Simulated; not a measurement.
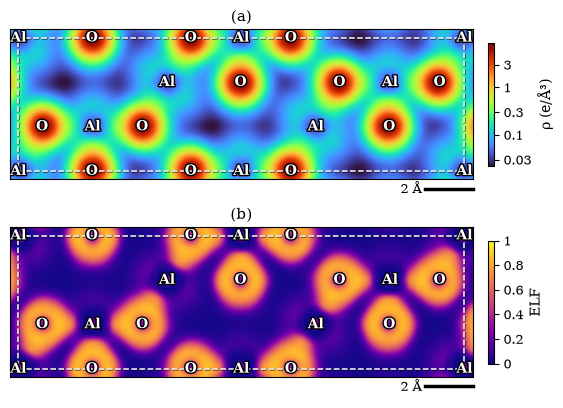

Figure 1: Al₂O₃. (a) valence pseudo-density; (b) electron localisation function on the (110) plane of the conventional cell.

Space group R3m; a structure from a database of computed crystals, not necessarily the ambient phase; not relaxed (largest force 0.4 eV/Å); computed pressure about −31 GPa in this cell; PAW files of the earlier set (soft_1).

Level of theory: DFT PBEsol, scalar-relativistic, plane waves, PAW.

In a PAW calculation such maps are meaningful between the atoms, not at the nuclei.

```
CELL_PARAMETERS angstrom
3.22690 0.00000 0.00000
-1.61345 2.79458 0.00000
0.00000 0.00000 18.70620
ATOMIC_POSITIONS crystal
Al 0.66667 0.33333 0.14040
Al 0.33333 0.66667 0.47373
Al 0.00000 0.00000 0.80707
Al 0.00000 0.00000 0.30672
Al 0.66667 0.33333 0.64006
Al 0.33333 0.66667 0.97339
O 0.66667 0.33333 0.30512
O 0.33333 0.66667 0.63845
O 0.00000 0.00000 0.97179
O 0.33333 0.66667 0.08456
O 0.00000 0.00000 0.41789
O 0.66667 0.33333 0.75122
O 0.00000 0.00000 0.19354
O 0.66667 0.33333 0.52687
O 0.33333 0.66667 0.86020
```

> Interpret the plot.

The section cuts through Al and O sites.
Al–O (1.86 Å): ρ is about 0.63 e/Å³ halfway; the ELF peaks at about 0.85 in the valence shell of O, 0.7 Å from its nucleus, and is about 0.80 at the midpoint.
Al–O (2.08 Å): ρ is about 0.43 e/Å³ halfway; the ELF peaks at about 0.85 in the valence shell of O, 0.7 Å from its nucleus, and is about 0.80 at the midpoint.
Al–O (2.14 Å): ρ at the midpoint is about 0.39 e/Å³; the ELF peaks at about 0.85 in the valence shell of O, 0.7 Å from its nucleus, and is about 0.75 at the midpoint.
Between the atoms the lowest density in this plane is 0.02 e/Å³.
The ELF also peaks beside O, away from the bonds: lone-pair regions.

> Does the calculation make it a metal, or give it a gap?

It is gapped, with a Kohn–Sham gap of 2.4 eV on the k-point mesh, an upper bound to the gap of this method.

Cost: the PBEsol single point behind this (5 atoms in its input) took 6.6 s on one thread of Intel Xeon 6975P-C (Granite Rapids), with a peak memory of 0.45 GiB. Command: `dft run input.yaml --threads 1 --pin off --max-ram 2048MiB --backend cpu --events-out ev --progress --plain --runs-dir out`. The host was shared with other jobs. The program was a development build.
